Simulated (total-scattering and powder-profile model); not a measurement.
# NaCrO₂: the same powder, randomly packed and textured

NaCrO₂, trigonal, space group R3̄m (No. 166), a = 2.991 Å and c = 15.762 Å (computed by DFT). The lines were simulated for X-rays of 0.4592 Å, once for crystallites that point in all directions alike and once for a sample with a preferred orientation. Lines that stand closer than their width are drawn as one, and each pattern is scaled to its own strongest.

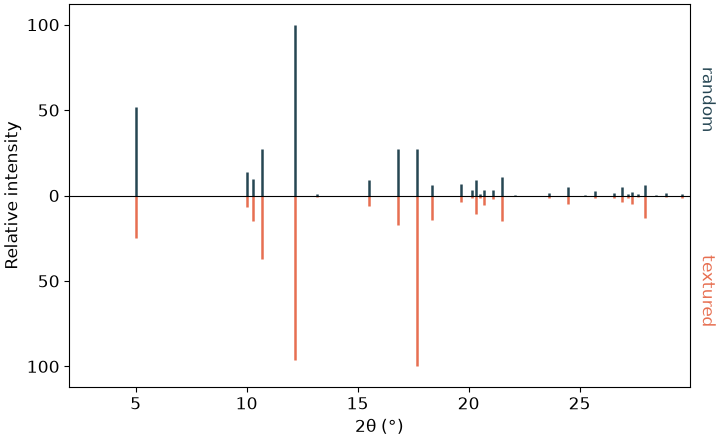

(110) at 17.7° changes most, from 27 % to 100 % of the strongest peak. The texture follows the March–Dollase function with parameter 0.5, under 1: crystallites lie mostly with (111) planes (on hexagonal axes) parallel to the sample's surface, as plates do, and reflections of planes near to them gain. All lines stay in place. Only the intensities mislead, for instance when they are used to find atomic positions or phase fractions.
